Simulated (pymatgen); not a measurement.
# Which form of Ca₂AlFeO₅?

Ca₂AlFeO₅ is shown here in two structures: orthorhombic Ima2 with a = 14.474 Å, b = 5.686 Å and c = 5.437 Å, and orthorhombic Pnma with a = 5.310 Å, b = 15.043 Å and c = 5.447 Å; both cells were computed by DFT. Both are simulations from the crystal structure: Co Kα radiation (1.7903 Å), from 0° to 40°, kinematic theory, B factors of 1.3 to 2.5 Å². Lines under 0.5 % of the strongest are left out.

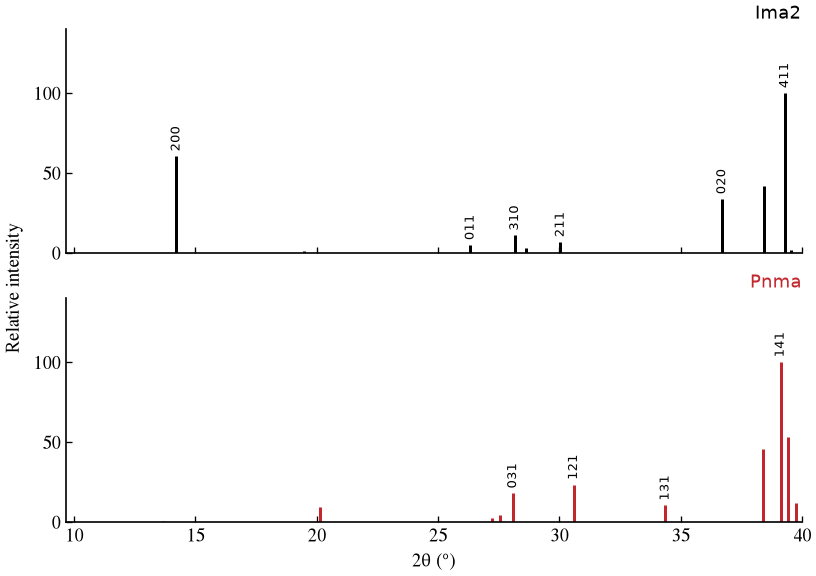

A line at 36.70° (34 %) points to Ima2: Pnma has none within 0.6° of it. The Ima2 form takes 12.4 Å³ an atom, the Pnma form 12.1 Å³. The simulation doesn't tell which of the two is stable.

Run times and hardware (pymatgen, X-ray powder pattern, Ca2AlFeO5): 2 runs, 2 to 2.1 s each, on 1 thread of AMD EPYC 7R43 (Zen 3), shared host.
